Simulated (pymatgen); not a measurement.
# X-ray and neutron powder patterns of FeNi₂BO₅

FeNi₂BO₅, orthorhombic, space group Pbam (No. 55), a = 9.200 Å, b = 12.210 Å and c = 3.006 Å. Both patterns were computed from this one structure by kinematic theory, for X-rays of 1.39222 Å and neutrons of 1.594 Å (nuclear scattering alone). The axis Q = 4π sin θ/λ doesn’t depend on the wavelength, so lines of the same planes stand at the same place.

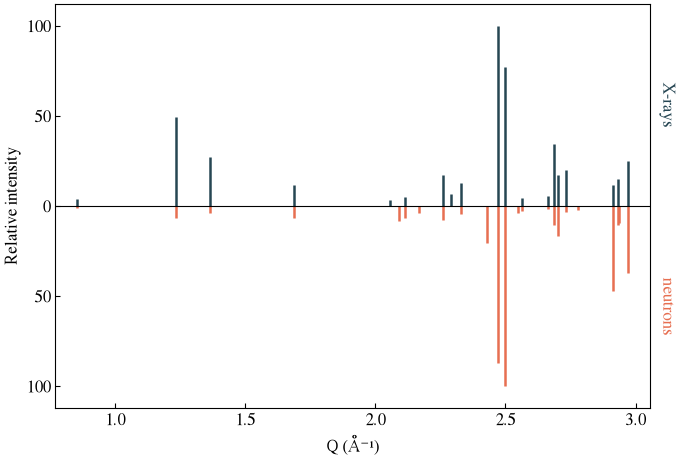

In the range that both cover, (240) (d = 2.543 Å) is the strongest line with X-rays and (201) (d = 2.516 Å) with neutrons. (250) goes from 12 % with X-rays to 47 % with neutrons. (120) goes from 49 % with X-rays to 6 % with neutrons. X-rays scatter from electrons, so Ni with 28 of them outweighs B with 5, and the atoms' scattering falls off towards high Q. Neutrons scatter from nuclei, without such a fall-off, and with scattering lengths that have nothing to do with the number of electrons: 10.3 fm for Ni, 9.4 fm for Fe, 5.8 fm for O and 5.3 fm for B. The X-ray pattern was computed with the atoms at rest, the neutron pattern with B factors of 0.9 to 1.6 Å². Both patterns are scaled to their strongest line in the range shown, and some weak lines are left out.

What the underlying runs cost (pymatgen, FeNi2BO5), all on 1 thread of AMD EPYC 7R43 (Zen 3), shared host:

| run | wall time |
| --- | --- |
| X-ray powder pattern | 3.2 s |
| neutron powder pattern | 3.4 s |
